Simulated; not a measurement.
**Cs2LiScF6: densities and their changes**

Space group Fm-3m. The cell comes from a database of computed structures, not from a measurement.

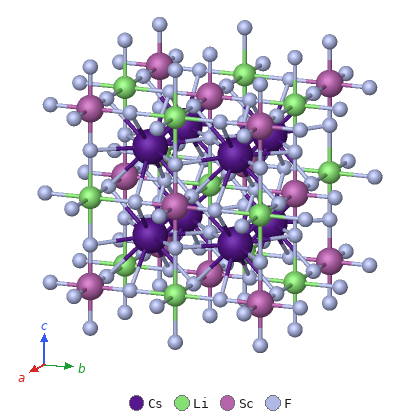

The conventional cell.

```
Cs Li Sc F
1.0
     8.79147    0.00000    0.00000
     0.00000    8.79147    0.00000
     0.00000    0.00000    8.79147
Cs Li Sc F
8 4 4 24
Direct
  0.75000 0.25000 0.25000
  0.25000 0.75000 0.25000
  0.25000 0.25000 0.75000
  0.75000 0.75000 0.75000
  0.25000 0.25000 0.25000
  0.75000 0.75000 0.25000
  0.75000 0.25000 0.75000
  0.25000 0.75000 0.75000
  0.50000 0.00000 0.00000
  0.00000 0.50000 0.00000
  0.00000 0.00000 0.50000
  0.50000 0.50000 0.50000
  0.00000 0.00000 0.00000
  0.50000 0.50000 0.00000
  0.50000 0.00000 0.50000
  0.00000 0.50000 0.50000
  0.23467 0.00000 0.00000
  0.73467 0.50000 0.00000
  0.73467 0.00000 0.50000
  0.23467 0.50000 0.50000
  0.00000 0.00000 0.23467
  0.50000 0.50000 0.23467
  0.50000 0.00000 0.73467
  0.00000 0.50000 0.73467
  0.76533 0.00000 0.00000
  0.26533 0.50000 0.00000
  0.26533 0.00000 0.50000
  0.76533 0.50000 0.50000
  0.00000 0.23467 0.00000
  0.50000 0.73467 0.00000
  0.50000 0.23467 0.50000
  0.00000 0.73467 0.50000
  0.50000 0.26533 0.00000
  0.00000 0.76533 0.00000
  0.00000 0.26533 0.50000
  0.50000 0.76533 0.50000
  0.50000 0.00000 0.26533
  0.00000 0.50000 0.26533
  0.00000 0.00000 0.76533
  0.50000 0.50000 0.76533
```

All numbers below come from DFT PBE, scalar-relativistic, plane waves, PAW.

Core electrons are frozen (PAW), so the maps are meaningful between the atoms, not at the nuclei.

Part 1: Bonding charge

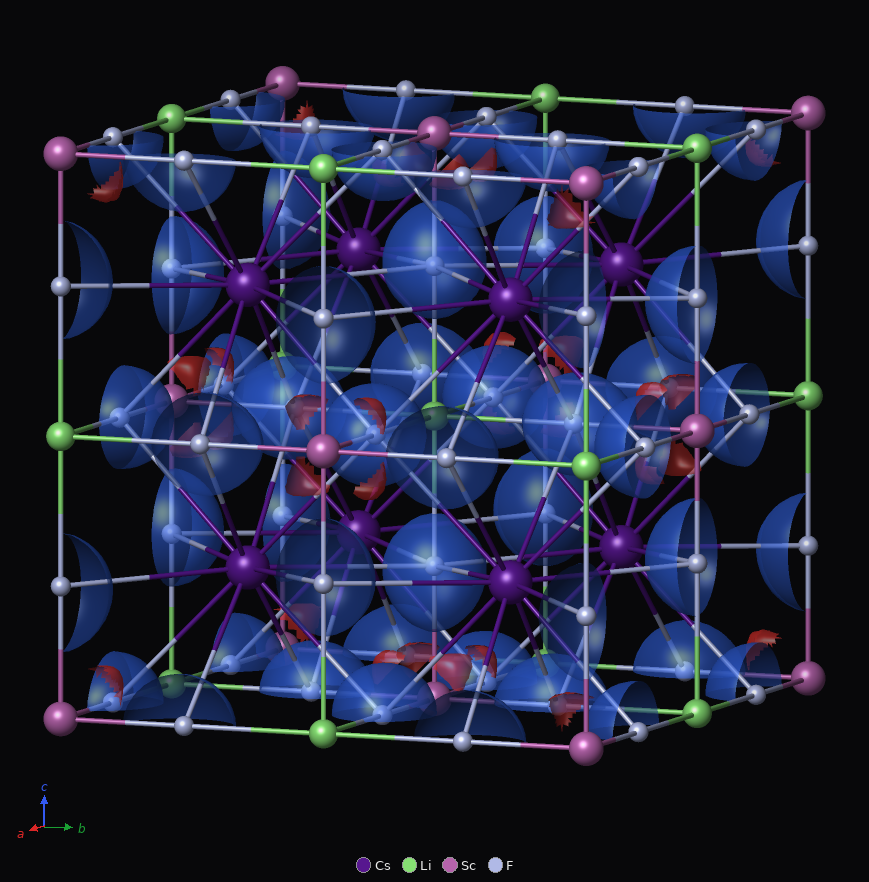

Deformation density (self-consistent density less superposed neutral spherical atoms): blue surfaces at +0.06 and red ones at −0.06 e/Å³, in the conventional cell seen slightly off an axis (the regions close to the nuclei are left out). Cores are masked to 1.0 Å (Cs), 0.8 Å (Li), 1.0 Å (Sc) and 0.6 Å (F).

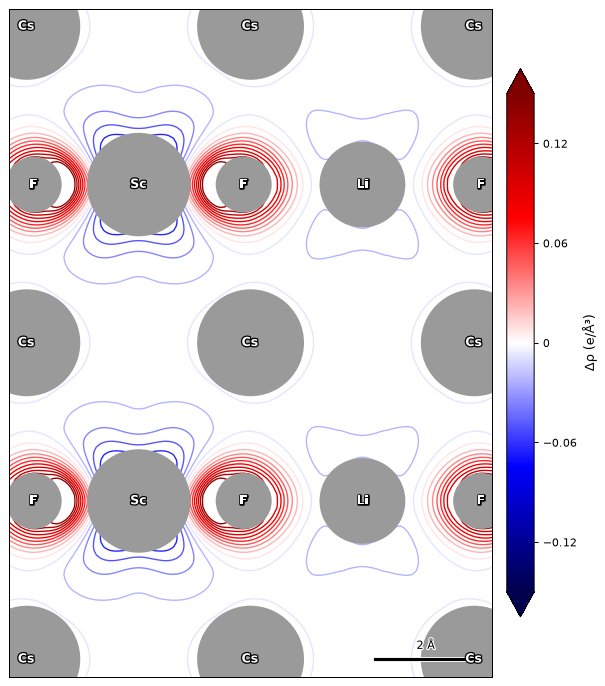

Also shown: a map on the (110) plane of the conventional cell, with grey discs over the atomic cores.

Where does charge go when the atoms form this crystal?

F–Sc (2.06 Å): Δρ is +0.06 e/Å³ at the midpoint (close to a masked core, so read it with care).
- F–Li (2.33 Å): Δρ is +0.007 e/Å³ at the midpoint, so little or no bond charge builds up halfway.
- Cs–F (3.11 Å): Δρ is −0.011 e/Å³ at the midpoint, so little or no bond charge builds up halfway.
- Over the whole cell, outside the masked cores, the largest gain, 0.19 e/Å³, lies 0.7 Å from a fluorine nucleus, and the largest loss lies at the edge of the masked core of Sc.
- The rearranged charge, half the integral of |Δρ|, is about 0.21 e an atom.
- Bader charges: Cs +0.90, Li +0.94, Sc +2.16 and F −0.82 e.

Part 2: States by energy

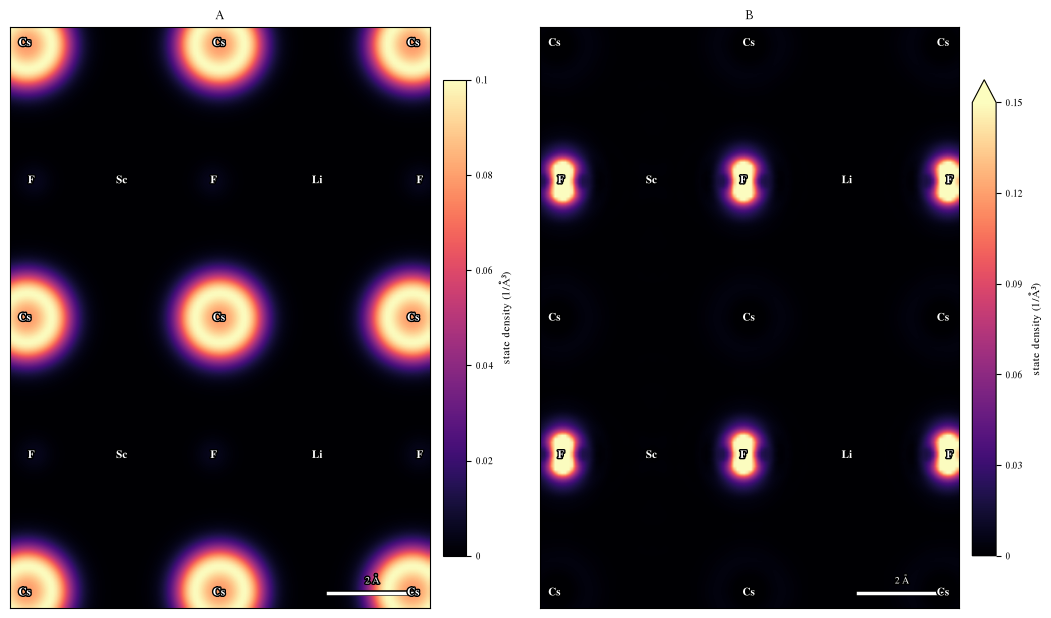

Cs2LiScF6: densities of the states in two energy windows, on the (011) plane of the conventional cell.

Match the panels to the energy ranges (zero at the valence-band maximum): −16.86 to −16.73 eV and −0.6 to 0.0 eV.

Panel A: −16.86 to −16.73 eV, a separate group of bands (semicore or deep states), mainly Cs 5s (95 %).
Panel B: −0.6 to 0.0 eV, the top of the valence band, mainly F 2p (95 %).
The characters are Löwdin shares on a minimal set of atomic orbitals.

Part 3: Another level of theory

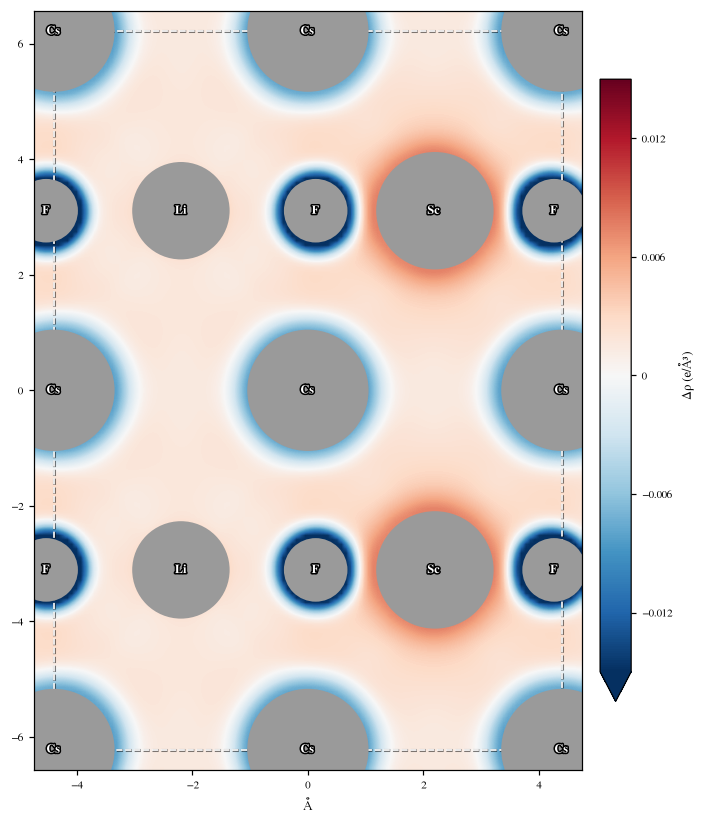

Cs2LiScF6: difference of two self-consistent densities at the same geometry, ρ(LDA) − ρ(PBE), on the (110) plane of the conventional cell. Grey discs cover the cores, where the PAW densities can't be compared. Cores are masked to 1.0 Å (Cs), 0.8 Å (Li), 1.0 Å (Sc) and 0.6 Å (F).

Both runs: unnamed code, scalar-relativistic, plane waves and PAW, same cutoff, k-points and PAW files (made with PBE).

How does the change of level move the electrons?

Against PBE, and outside the masked cores, the largest gain lies in the shortest F–Sc contact, between the masked cores, and the largest loss lies at the edge of the masked core of F.
Bader charges are Cs +0.90, Li +0.94, Sc +2.16 and F −0.82 e with PBE and Cs +0.90, Li +0.93, Sc +2.13 and F −0.81 e with LDA.
At this volume the pressure is 0 GPa with PBE and −6 GPa with LDA.
The gap on the mesh is 6.67 eV with PBE and 6.59 eV with LDA.

Part 4: Moving an atom

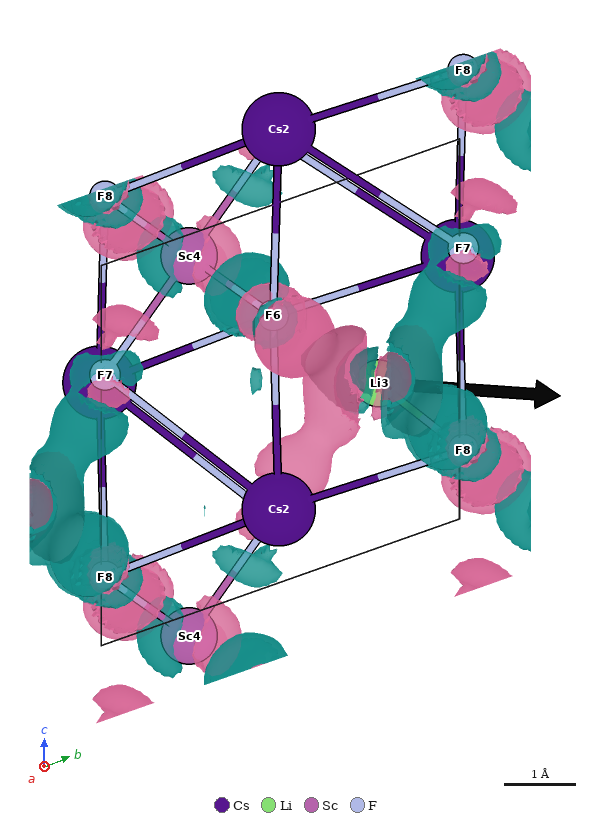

Li3 was moved by 0.15 Å roughly along [0 2 −1] in the axes of the cell drawn (arrow, not to scale). Change of the density less the rigid motion of the neutral atom's own density: teal surfaces at +0.0015 and pink ones at −0.0015 e/Å³, in the cell of the calculation (origin moved) seen along the a axis.

How do the electrons respond beyond following the atom?

About 0.05 e is rearranged in the cell. Outside the cores the largest gain, 0.007 e/Å³, lies 0.7 Å from a fluorine nucleus, and the largest loss lies there too, on other sides.

What restoring force does the calculation give for this move?

The force on it changes by 0.05 eV/Å along the move, against it: a stiffness of about 0.33 eV/Å² for this sublattice shift.

Part 5: Doping

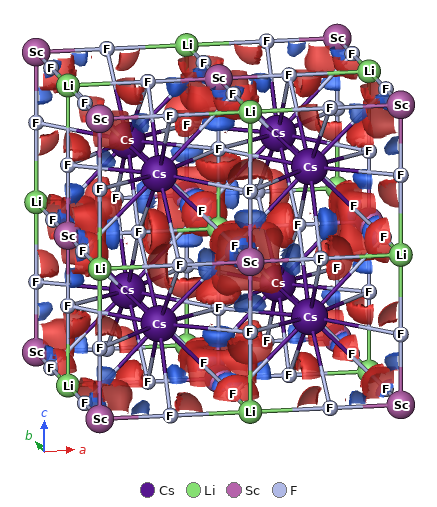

Where the extra electron sits when 0.25 electron is added to the 10-atom cell of the calculation (uniform compensating background, atoms fixed); the change of density for each carrier, counted positive where the carrier is: red surfaces at +0.015 and blue ones at −0.015 1/Å³, in the conventional cell seen at an oblique angle (the regions close to the nuclei are left out). Cores are masked to 1.0 Å (Cs), 0.8 Å (Li), 1.0 Å (Sc) and 0.6 Å (F).

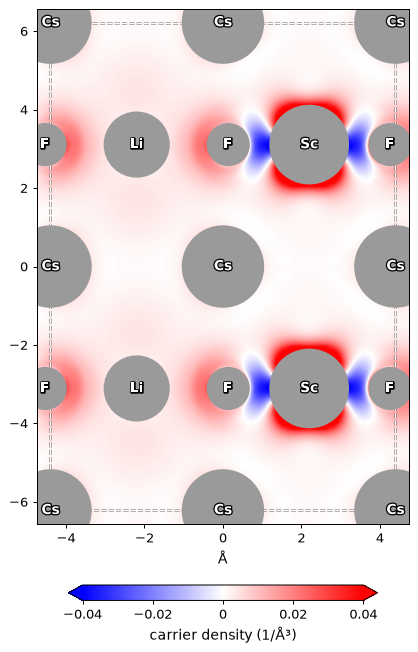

Also shown: a map on the (011) plane of the conventional cell, with grey discs over the atomic cores.

Where does the doped charge go?

Summed over atomic cells sized by the Bader volumes, the added electron divides as F about 50 %, Sc about 35 %, Cs about 15 % and Li little; the most favoured element is Sc, which fills less than 10 % of the volume.
- Over the whole cell, outside the cores, it is densest at the edge of the masked core of Sc.
- Screening moves a further 0.1 e the other way for each carrier.
- These are shares of the net change, screening included; the states that take the carrier can be more concentrated.

Part 6: Putting it together

The electron favours Sc (35 % of it on under 10 % of the volume), in line with the bottom of the conduction band, which is mainly Sc 3d. A carrier enters the states at the band edge, and screening then spreads part of it over the cell. LDA binds more tightly than PBE and wants a smaller cell, which shows in its lower pressure at this volume.

Cost: 5 timed runs behind this (inputs of 10 atoms) took 8 s to 1.9 min of wall time each (median 59 s), on 2 threads of Intel Xeon at 2.5 GHz (Skylake/Cascade Lake). Launch command: `dft run input.yaml --threads 2 --pin off --max-ram 4096MiB --backend cpu --events-out ev --progress --plain --runs-dir out`. The hosts were shared, so the times are rough. The program was a development build.
